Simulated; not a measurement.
## TiN$_{2}$H$_{5}$ClO: molecular dynamics (part 1 of 2)

System: TiN$_{2}$H$_{5}$ClO, SMILES [NH2][Ti]([NH2])([OH])[Cl].
Method: RKS BLYP/def2-SVP.

The geometry comes from this level: PBE0-D4/def2-TZVP. Figures and captions count atoms from 1; the log counts them from 0 in places.

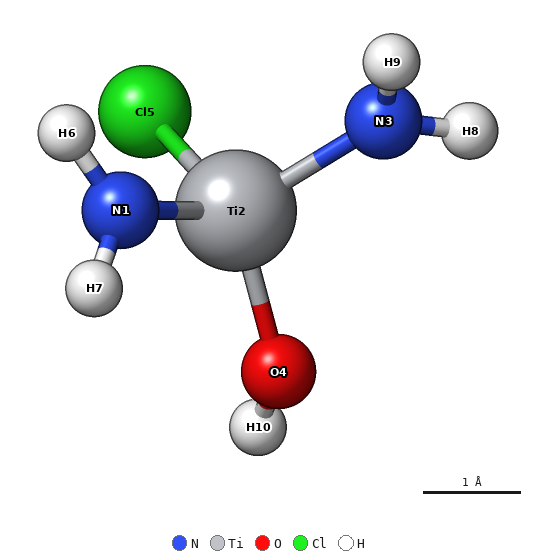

Fig. 1: The structure as given in the input (ball-and-stick view, seen at a tilt; atoms are numbered from 1 in the order of the input). Sticks mark near contacts.

The input:
```yaml
crystal:
  periodic: [false, false, false]
  atoms:
    - {symbol: N, position_ang: [-1.521322, -0.099029, -0.665992]}
    - {symbol: Ti, position_ang: [0.158744, 0.342099, 0.018497]}
    - {symbol: N, position_ang: [0.656657, -0.998181, 1.226952]}
    - {symbol: O, position_ang: [1.366509, 0.438056, -1.293146]}
    - {symbol: Cl, position_ang: [0.026818, 2.303453, 1.079816]}
    - {symbol: H, position_ang: [-2.383758, 0.025036, -0.152387]}
    - {symbol: H, position_ang: [-1.713654, -0.365312, -1.621266]}
    - {symbol: H, position_ang: [1.615545, -1.159620, 1.503750]}
    - {symbol: H, position_ang: [0.048938, -1.693690, 1.633297]}
    - {symbol: H, position_ang: [1.828722, 1.156286, -1.726622]}
basis:
  gaussian: {orbitals: def2-SVP}
hamiltonian: {xc: {name: BLYP}}
md: {timestep: 2 fs, n_steps: 20, ensemble: nvt_langevin, temperature: 1500, initial_velocities: maxwell_boltzmann, friction: 0.01, seed: 161}
```

Launched with:
```bash
dft run in.yaml --threads 4 --pin off --events-out ev --progress --plain --max-ram 10444MiB
```

Log:
```
Functional definition: BLYP
  name "BLYP"
  cite "Becke, Phys. Rev. A 38, 3098 (1988) doi:10.1103/PhysRevA.38.3098"
  cite "Lee, Yang & Parr, Phys. Rev. B 37, 785 (1988) doi:10.1103/PhysRevB.37.785"
  parameter beta = 0.0042
  parameter a = 0.04918
  parameter b = 0.132
  parameter c = 0.2533
  parameter d = 0.349
  exchange = b88_x(beta = beta)
  correlation = lyp_c(a = a, b = b, c = c, d = d)
1352 factors; their error is unknown
mean field evaluation 1: about -40715.0306 eV, gradient 1.1e2 eV
mean field evaluation 2: about -40282.1808 eV, gradient 4.3e2 eV
mean field evaluation 4: about -40701.9258 eV, gradient 1.5e2 eV
mean field evaluation 8: about -40740.3334 eV, gradient 4.1e0 eV
mean field evaluation 16: about -40740.3259 eV, gradient 3.4e-4 eV
mean field -40740.32589577 eV, -1497.1793618847 hartree, gradient 1.4e-5 eV, S^2 0.000000; 0 other end points of the search recorded, 0 dependent functions left out
the calculation of the forces begins
reference -40740.32636375 eV, -1497.1793790827 hartree; 33, 33 occupied and 83, 83 virtual orbitals, 1352 factors
md step     0: t =     0.00 fs  T =  1350.0 K  F+E_penalty+E_count = -40740.32589577 eV  E_kin = 1.745010 eV  (35 SCF iters)
these checks for a lower state are left out or cut short: starts, cluster_reference, orbital_swaps, neighbouring_geometries, increment
1352 factors; their error is unknown
mean field -40739.46740350 eV, -1497.1478128759 hartree, gradient 1.7e-5 eV, S^2 0.000000; 0 other end points of the search recorded, 0 dependent functions left out
[... from here on the field's lines of each further geometry are left out, up to the last ...]
md step     1: t =     2.00 fs  T =  1099.8 K  F+E_penalty+E_count = -40739.46740350 eV  E_kin = 1.421649 eV  (41 SCF iters)
md step     2: t =     4.00 fs  T =  1218.4 K  F+E_penalty+E_count = -40739.44272991 eV  E_kin = 1.574846 eV  (41 SCF iters)
md step     3: t =     6.00 fs  T =   659.0 K  F+E_penalty+E_count = -40738.86657260 eV  E_kin = 0.851876 eV  (35 SCF iters)
md step     4: t =     8.00 fs  T =  1000.7 K  F+E_penalty+E_count = -40739.29655537 eV  E_kin = 1.293469 eV  (36 SCF iters)
md step     5: t =    10.00 fs  T =   657.4 K  F+E_penalty+E_count = -40739.38679684 eV  E_kin = 0.849718 eV  (43 SCF iters)
md step     6: t =    12.00 fs  T =   596.9 K  F+E_penalty+E_count = -40739.69456593 eV  E_kin = 0.771532 eV  (35 SCF iters)
md step     7: t =    14.00 fs  T =   638.9 K  F+E_penalty+E_count = -40739.46779789 eV  E_kin = 0.825903 eV  (34 SCF iters)
md step     8: t =    16.00 fs  T =   558.1 K  F+E_penalty+E_count = -40739.36576595 eV  E_kin = 0.721413 eV  (36 SCF iters)
md step     9: t =    18.00 fs  T =   755.7 K  F+E_penalty+E_count = -40739.71969902 eV  E_kin = 0.976838 eV  (35 SCF iters)
md step    10: t =    20.00 fs  T =   628.8 K  F+E_penalty+E_count = -40739.16725261 eV  E_kin = 0.812771 eV  (36 SCF iters)
md step    11: t =    22.00 fs  T =  1030.8 K  F+E_penalty+E_count = -40739.41056495 eV  E_kin = 1.332368 eV  (41 SCF iters)
md step    12: t =    24.00 fs  T =   506.8 K  F+E_penalty+E_count = -40738.77983423 eV  E_kin = 0.655071 eV  (34 SCF iters)
md step    13: t =    26.00 fs  T =   989.6 K  F+E_penalty+E_count = -40739.35121888 eV  E_kin = 1.279103 eV  (35 SCF iters)
md step    14: t =    28.00 fs  T =   686.4 K  F+E_penalty+E_count = -40739.26863425 eV  E_kin = 0.887238 eV  (42 SCF iters)
md step    15: t =    30.00 fs  T =   791.3 K  F+E_penalty+E_count = -40739.61976499 eV  E_kin = 1.022889 eV  (34 SCF iters)
md step    16: t =    32.00 fs  T =   813.9 K  F+E_penalty+E_count = -40739.23368143 eV  E_kin = 1.052102 eV  (41 SCF iters)
md step    17: t =    34.00 fs  T =  1027.0 K  F+E_penalty+E_count = -40739.23465344 eV  E_kin = 1.327540 eV  (34 SCF iters)
md step    18: t =    36.00 fs  T =  1233.3 K  F+E_penalty+E_count = -40739.85449770 eV  E_kin = 1.594166 eV  (27 SCF iters)
md step    19: t =    38.00 fs  T =  1051.6 K  F+E_penalty+E_count = -40739.27090328 eV  E_kin = 1.359272 eV  (42 SCF iters)
the calculation of the forces begins
reference -40739.28973658 eV, -1497.1412837369 hartree; 33, 33 occupied and 83, 83 virtual orbitals, 1352 factors
1352 factors; their error is unknown
mean field -40739.28926211 eV, -1497.1412663006 hartree, gradient 2.1e-5 eV, S^2 0.000000; 1 other end points of the search recorded, 0 dependent functions left out
the calculation of the forces begins
reference -40739.28973658 eV, -1497.1412837369 hartree; 33, 33 occupied and 83, 83 virtual orbitals, 1352 factors
md step    20: t =    40.00 fs  T =  1399.9 K  F+E_penalty+E_count = -40739.28926211 eV  E_kin = 1.809544 eV  (25 SCF iters)
```

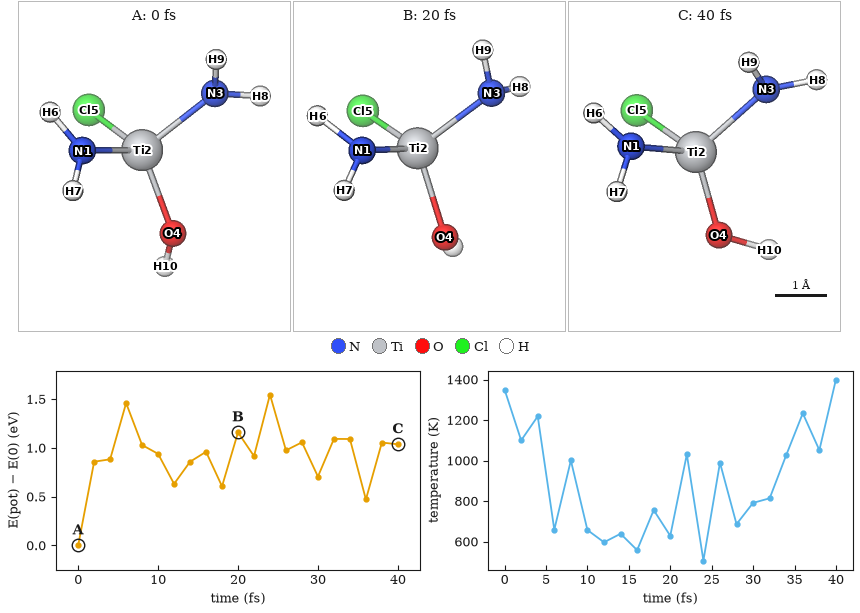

Fig. 2: Frames of the molecular dynamics (ball-and-stick, seen at a tilt) above the curves, on which the letters mark them. The trajectory kept here has 21 frames over 40 fs. The temperature starts at 1350 K, ranges from 507 to 1400 K and averages 924 K over the second half. The potential energy ends 1.037 eV above its first value. After an unweighted best fit of the last frame on the first, the root-mean-square displacement is 0.32 Å, and H10 has moved furthest (0.71 Å).

```
Total energy: -40739.28973658 eV, -1497.1412837369 hartree
Atom 0 at    -1.434863    -0.031801    -0.750002 Å, force    -0.312907    -0.804488    -2.773678 eV/Å
Atom 1 at     0.298073     0.372441     0.009939 Å, force    -1.945060     0.800476     1.273957 eV/Å
Atom 2 at     0.517903    -0.894846     1.434776 Å, force     0.161631    -0.124073    -0.234202 eV/Å
Atom 3 at     1.597352     0.542960    -1.168830 Å, force     5.574981    -0.744611     0.295366 eV/Å
Atom 4 at     0.034355     2.518286     0.912264 Å, force     0.159528    -0.749768    -0.165007 eV/Å
Atom 5 at    -2.436018     0.110337    -0.505916 Å, force     0.586908     0.159564     0.517985 eV/Å
Atom 6 at    -1.552336    -0.311954    -1.825083 Å, force     0.722264     0.639888     2.341663 eV/Å
Atom 7 at     1.313202    -1.259055     2.027116 Å, force    -1.150868     0.313377    -0.559461 eV/Å
Atom 8 at    -0.402212    -1.384556     1.548839 Å, force     0.962342     0.020036     0.365364 eV/Å
Atom 9 at     2.739300     0.430684    -0.924133 Å, force    -4.758819     0.489598    -1.061987 eV/Å
Dipole moment:     0.203149    -0.780878    -0.125287 e Å
```

Trajectory as extended XYZ (Å, eV, eV/Å), 21 frames, from step=0 to step=20:
```
10
Properties=species:S:1:pos:R:3:forces:R:3 step=0 time_fs=0.0 energy=-40740.32590 temperature=1350.0
N    -1.5213   -0.0990   -0.6660    0.3197  -0.0204   0.1233
Ti    0.1587    0.3421    0.0185    0.0467   0.1841   0.0113
N     0.6567   -0.9982    1.2270   -0.1270   0.2501  -0.1838
O     1.3665    0.4381   -1.2931   -0.0902  -0.6398   0.0364
Cl    0.0268    2.3035    1.0798   -0.0238   0.3634   0.1968
H    -2.3838    0.0250   -0.1524   -0.6240   0.0730   0.3560
H    -1.7137   -0.3653   -1.6213   -0.1724  -0.1963  -0.6871
H     1.6155   -1.1596    1.5037    0.6802  -0.1357   0.2080
H     0.0489   -1.6937    1.6333   -0.4180  -0.5228   0.3201
H     1.8287    1.1563   -1.7266    0.4088   0.6443  -0.3810
10
Properties=species:S:1:pos:R:3:forces:R:3 step=1 time_fs=2.0 energy=-40739.46740 temperature=1099.8
N    -1.4919   -0.1166   -0.6828   -1.9840   0.1368   0.6246
Ti    0.1570    0.3475    0.0362    0.8438   0.2023  -1.2135
N     0.6269   -1.0069    1.2163    4.0734   0.6321   0.6768
O     1.3907    0.4374   -1.3127   -5.9029  -8.0973   4.5442
Cl    0.0211    2.3107    1.0661   -0.0429   0.4768   0.3012
H    -2.3893    0.0485   -0.1028    1.3983  -0.3433  -1.1164
H    -1.7140   -0.3903   -1.6557   -0.0473   0.0936   0.3592
H     1.6450   -1.1389    1.6498   -2.3292   0.4491  -1.1684
H     0.0492   -1.6349    1.6904   -1.6012  -1.6477   1.0969
H     1.8316    1.0772   -1.6334    5.5920   8.0978  -4.1046
10
Properties=species:S:1:pos:R:3:forces:R:3 step=2 time_fs=4.0 energy=-40739.44273 temperature=1218.4
N    -1.4693   -0.1296   -0.6942   -2.2078  -0.0478  -0.3827
Ti    0.1579    0.3545    0.0529    1.1540   0.3467  -2.0226
N     0.6109   -1.0118    1.2094    2.1736  -1.5330   2.9663
O     1.3986    0.4214   -1.3216    2.3188   3.4690  -0.9444
Cl    0.0162    2.3209    1.0516   -0.0811   0.6287   0.4377
H    -2.3515    0.0674   -0.1058    1.2235  -0.4154  -1.1189
H    -1.7162   -0.4082   -1.6926    0.2314   0.3960   1.4175
H     1.5859   -1.0987    1.7390   -2.0017   0.4126  -1.4643
H     0.0019   -1.6331    1.7901    0.0958   0.3621  -0.6344
H     2.0602    1.2968   -1.7105   -2.9063  -3.6189   1.7459
10
Properties=species:S:1:pos:R:3:forces:R:3 step=3 time_fs=6.0 energy=-40738.86657 temperature=659.0
N    -1.4545   -0.1432   -0.7029   -0.0292  -0.2052  -0.9478
Ti    0.1602    0.3620    0.0680    1.3242   0.2882  -2.7029
N     0.6033   -1.0166    1.2101   -1.0298  -2.1319   2.8554
O     1.4129    0.4143   -1.3333    2.6202   3.8161  -0.6454
Cl    0.0123    2.3329    1.0407   -0.1050   0.6744   0.5006
H    -2.2712    0.0781   -0.1510   -0.8830   0.0557   0.3081
H    -1.7134   -0.4138   -1.6762    0.1945   0.1847   0.6725
H     1.4635   -1.0451    1.7647    0.6855   0.2653  -0.2179
H    -0.0319   -1.6196    1.8630    0.7162   1.0760  -1.6421
H     2.1771    1.3552   -1.7154   -3.4936  -4.0233   1.8196
10
Properties=species:S:1:pos:R:3:forces:R:3 step=4 time_fs=8.0 energy=-40739.29656 temperature=1000.7
N    -1.4398   -0.1554   -0.7125    1.5867   0.4896   1.7638
Ti    0.1647    0.3677    0.0809    1.4977   0.0550  -3.2072
N     0.5954   -1.0237    1.2202   -2.7033  -1.2593   0.4804
O     1.4353    0.4160   -1.3442    1.9318   3.2138   0.2262
Cl    0.0103    2.3446    1.0308   -0.1090   0.6783   0.5208
H    -2.2292    0.1099   -0.1754   -1.6352   0.3221   0.8191
H    -1.6778   -0.4006   -1.6230   -0.5737  -0.6836  -2.4523
H     1.3837   -0.9787    1.7761    3.2136   0.3765   1.4580
H    -0.0360   -1.5578    1.8636   -0.1292   0.1861  -0.9132
H     2.1557    1.2638   -1.6339   -3.0794  -3.3785   1.3044
10
Properties=species:S:1:pos:R:3:forces:R:3 step=5 time_fs=10.0 energy=-40739.38680 temperature=657.4
N    -1.4205   -0.1596   -0.7190   -0.4825   1.1236   2.8997
Ti    0.1708    0.3719    0.0904    1.6687  -0.1985  -3.4150
N     0.5789   -1.0324    1.2330    2.9324   1.1208   0.4480
O     1.4607    0.4279   -1.3506   -6.6889  -6.4317   3.2782
Cl    0.0109    2.3556    1.0192   -0.0953   0.6795   0.5224
H    -2.2526    0.1604   -0.1549    0.4577  -0.4578  -0.7795
H    -1.6360   -0.3995   -1.6459   -0.5723  -0.5163  -1.9643
H     1.4414   -0.8939    1.8388   -0.5990  -0.1266  -0.8365
H    -0.0410   -1.4881    1.8274   -2.0279  -1.5697   1.3633
H     2.0130    1.0703   -1.4993    5.4072   6.3769  -1.5161
10
Properties=species:S:1:pos:R:3:forces:R:3 step=6 time_fs=12.0 energy=-40739.69457 temperature=596.9
N    -1.4029   -0.1584   -0.7190   -1.8959   0.4941  -0.1277
Ti    0.1772    0.3742    0.0962    1.7003  -0.2795  -3.2306
N     0.5659   -1.0413    1.2457    2.9691   0.9070   1.7383
O     1.4665    0.4243   -1.3451   -2.3605  -1.5032   1.9229
Cl    0.0139    2.3669    1.0096   -0.0900   0.6871   0.5333
H    -2.2579    0.1945   -0.1559    1.0670  -0.7583  -1.2945
H    -1.6135   -0.4018   -1.7356    0.0988   0.3852   1.5108
H     1.4805   -0.8209    1.8579   -2.1471  -0.7442  -1.3579
H    -0.1214   -1.4741    1.8416   -0.5130  -0.6322   0.5315
H     2.0800    1.1339   -1.4342    1.1714   1.4440  -0.2261
```

Time and hardware: the run behind this (10 atoms in its input) took 29 s (wall time) on 4 threads of Intel Xeon Platinum 8488C. The host was shared with other jobs. The program was a development build.
